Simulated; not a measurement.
# Atomic calculation for Sb²⁺

The antimony ion Sb²⁺ in the configuration [Kr] 4d9 5s2 5p2 (high spin). Computed at this level: scalar-relativistic Kohn-Sham, BLYP, spin-polarised, spherical densities, finite nucleus (the in-house radial solver).

Input:
```
Z 51
configuration [Kr] 4d9 5s2 5p2
relativity scalar-relativistic
functional b88,lyp
spin polarised
nucleus finite rms 4.6802 fm
c 137.035999084
```

Energies in input and log are in hartree, lengths in bohr (the nuclear radius in fm).

Hardware: 1 CPU thread, shared host.

Output:
```
1s      1   1.0000       -1114.81811883
2s      1   1.0000        -170.51572339
2p      1   3.0000        -153.20313182
3s      1   1.0000         -34.22424156
3p      1   3.0000         -28.58198713
3d      1   5.0000         -19.96971951
4s      1   1.0000          -6.43724186
4p      1   3.0000          -4.69713840
4d      1   5.0000          -2.15603473
5s      1   1.0000          -1.19634318
5p      1   2.0000          -0.82690730
1s      2   1.0000       -1114.81545438
2s      2   1.0000        -170.50359394
2p      2   3.0000        -153.19256403
3s      2   1.0000         -34.21660066
3p      2   3.0000         -28.57329115
3d      2   5.0000         -19.95772742
4s      2   1.0000          -6.39546979
4p      2   3.0000          -4.65528917
4d      2   4.0000          -2.11323065
5s      2   1.0000          -1.13804808
5p      2   0.0000          -0.77093998
Etot -6479.817142503892
Ekin 6777.283850217655
Encl -15624.813474534163
Eh 2537.532143141304
Exc -169.819661328687
err 2.014777136204466e-09
it 17
```

Orbitals:

| orbital | occupation | energy (eV) | ⟨r⟩ (bohr) | outer maximum (bohr) |
| --- | --- | --- | --- | --- |
| 1s up | 1 | −30335.7 | 0.02842 | 0.0183 |
| 1s down | 1 | −30335.7 | 0.02842 | 0.0183 |
| 2s up | 1 | −4640.0 | 0.1226 | 0.104 |
| 2s down | 1 | −4639.6 | 0.1226 | 0.104 |
| 2p up | 3 | −4168.9 | 0.1071 | 0.0830 |
| 2p down | 3 | −4168.6 | 0.1071 | 0.0830 |
| 3s up | 1 | −931.289 | 0.3306 | 0.300 |
| 3s down | 1 | −931.081 | 0.3306 | 0.300 |
| 3p up | 3 | −777.755 | 0.3288 | 0.293 |
| 3p down | 3 | −777.519 | 0.3287 | 0.293 |
| 3d up | 5 | −543.404 | 0.3054 | 0.244 |
| 3d down | 5 | −543.077 | 0.3053 | 0.244 |
| 4s up | 1 | −175.166 | 0.7867 | 0.721 |
| 4s down | 1 | −174.030 | 0.7866 | 0.721 |
| 4p up | 3 | −127.816 | 0.8454 | 0.760 |
| 4p down | 3 | −126.677 | 0.8452 | 0.760 |
| 4d up | 5 | −58.669 | 1.002 | 0.838 |
| 4d down | 4 | −57.504 | 1.001 | 0.838 |
| 5s up | 1 | −32.554 | 2.015 | 1.80 |
| 5s down | 1 | −30.968 | 2.020 | 1.79 |
| 5p up | 2 | −22.501 | 2.373 | 2.08 |
| 5p down | 0 | −20.978 | 2.411 | 2.09 |

Slater integrals of the outer shells (hartree):

```tsv
integral	value
F0(5p,5p)	0.3795
F2(5p,5p)	0.2060
F0(5p,5s)	0.4080
G1(5p,5s)	0.2711
F0(5p,4d)	0.4728
F2(5p,4d)	0.1340
G1(5p,4d)	0.0442
G3(5p,4d)	0.0404
F0(5p,4p)	0.4813
F2(5p,4p)	0.1127
G0(5p,4p)	0.0220
G2(5p,4p)	0.0283
F0(5s,5s)	0.4466
F0(5s,4d)	0.5437
G2(5s,4d)	0.0718
F0(5s,4p)	0.5562
G1(5s,4p)	0.0392
F0(4d,4d)	0.9016
F2(4d,4d)	0.4553
F4(4d,4d)	0.3013
```

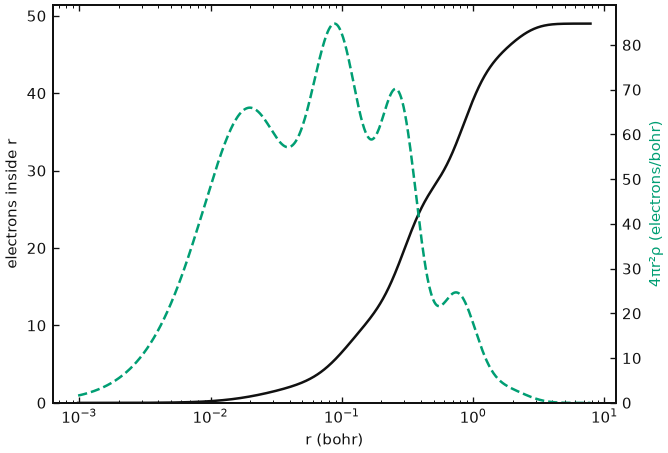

*The number of electrons inside radius r (solid) and the radial density 4πr²ρ (dashed).*

The count levels off at 49 electrons. Half of them lie within 0.386 bohr, 90 % within 1.45 bohr and 99 % within 3.10 bohr. The radial density has minima at 0.0389, 0.168 and 0.550 bohr, where the count stands at 2.0, 11.2 and 29.0; these part the shells that the density resolves.

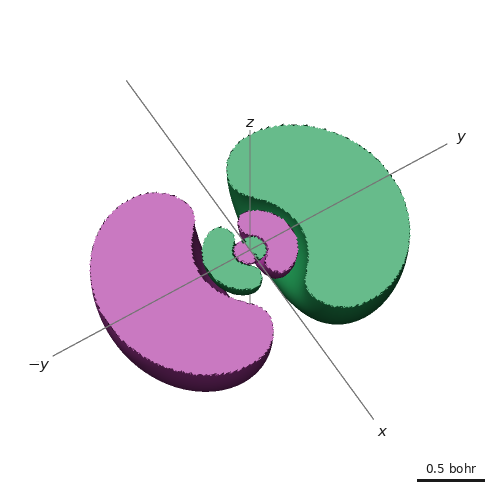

*The 4p(y) orbital of up spin. The radial function comes from the spherical calculation and is multiplied by a real spherical harmonic; the overall sign is chosen so that the largest lobe of P(r) is positive; at the scalar-relativistic level it is the large component. The surface of constant |ψ| that holds about 80 % of the electron is drawn, green where ψ is positive and pink where it is negative, with the half in front of the xy plane cut away and the cut face painted.*

It has the nodal plane xz and 2 radial nodes, at r = 0.126 and 0.394 bohr. The outermost maximum of P² lies at 0.760 bohr, ⟨r⟩ = 0.845 bohr, 90 % of the charge lies within 1.24 bohr, and the eigenvalue is −127.8 eV, with 3 electrons in the shell for this spin.

Summary:

- outcome: converged
- total energy: −6479.8171 hartree
- kinetic energy: 6777.2839 hartree
- electron–nucleus energy: −15624.8135 hartree
- Hartree energy: 2537.5321 hartree
- exchange–correlation energy: −169.819661 hartree
- radius at density 0.001 e/bohr³: 3.96 bohr
- SCF iterations: 17

The run behind this took 0.3 s (wall time) on one thread (processor not recorded).
